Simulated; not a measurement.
# A wrong correction and its price: H_i in Li₂O

An H interstitial, placed at a bond centre next to O (H_i) in Li₂O (Fm3̄m), in a supercell of 81 atoms. The total energies were computed with PBEsol. The same total energies are turned into formation energies twice: with the image charges screened by the host's static dielectric constant, and with no screening of the image charge.

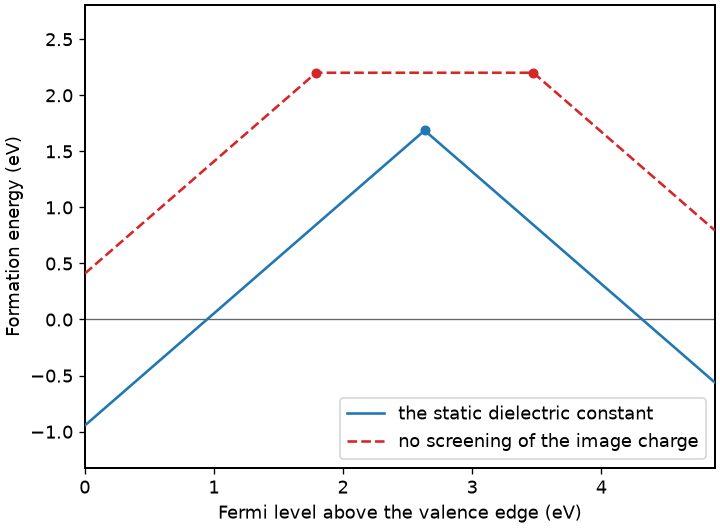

| charge state | static dielectric constant (eV) | no screening of the image charge (eV) | difference (eV) |
| --- | --- | --- | --- |
| +1 | −0.95 | 0.41 | 1.36 |
| 0 | 2.20 | 2.20 | 0.00 |
| −1 | 4.32 | 5.67 | 1.36 |

The image correction then takes the full Coulomb energy of point charges in vacuum; the state −1 shifts up by 1.36 eV, while the neutral one stays. The lowest states through the gap then read +1 → 0 → −1 in place of +1 → −1. Energies are for the Fermi level at the valence edge, with pure elements as references.

Measured cost of this study's runs, whether or not they are used above, all on 4 threads of Intel Xeon 6975P-C (Granite Rapids), shared host:

| run | level | formula | atoms | charge | k-mesh | cutoff | runs | wall time |
| --- | --- | --- | --- | --- | --- | --- | --- | --- |
| relaxation of atoms | PBEsol | Li54HO27 | 82 | -1 | 1×1×1 | 420 eV | 1 | 45 s |
| relaxation of atoms | PBEsol, spin-polarised | Li54HO27 | 82 | 0 | 1×1×1 | 420 eV | 1 | 71 s |
| relaxation of atoms | PBEsol | Li54HO27 | 82 | +1 | 1×1×1 | 420 eV | 1 | 28 s |
| relaxation of atoms and bands | PBEsol | Li2O | 3 | 0 | 3×3×3 | 420 eV | 1 | 0.58 s |
| SCF, from a saved state | PBEsol | Li54HO27 | 82 | -1 | 2×2×2 | 420 eV | 1 | 22 s |
| SCF, from a saved state | PBEsol, spin-polarised | Li54HO27 | 82 | 0 | 2×2×2 | 420 eV | 2 | 40 to 42 s each |
| SCF and fields at the nuclei, from a saved state | PBEsol, spin-polarised | Li54HO27 | 82 | 0 | 2×2×2 | 420 eV | 1 | 49 s |
| SCF, from a saved state | PBEsol | Li54HO27 | 82 | +1 | 2×2×2 | 420 eV | 1 | 22 s |
| SCF and bands | PBEsol | Li2O | 3 | 0 | 6×6×6 | 420 eV | 1 | 0.58 s |
| place-levels (post-processing) | PBEsol | Li54HO27 | 82 | 0 | – | – | 1 | 0.25 s |
| place-levels (post-processing) (altered settings) | PBEsol | Li54HO27 | 82 | 0 | – | – | 1 | 0.25 s |

Each time is that of one step. Some steps read the files of earlier runs, which need not all be listed here.
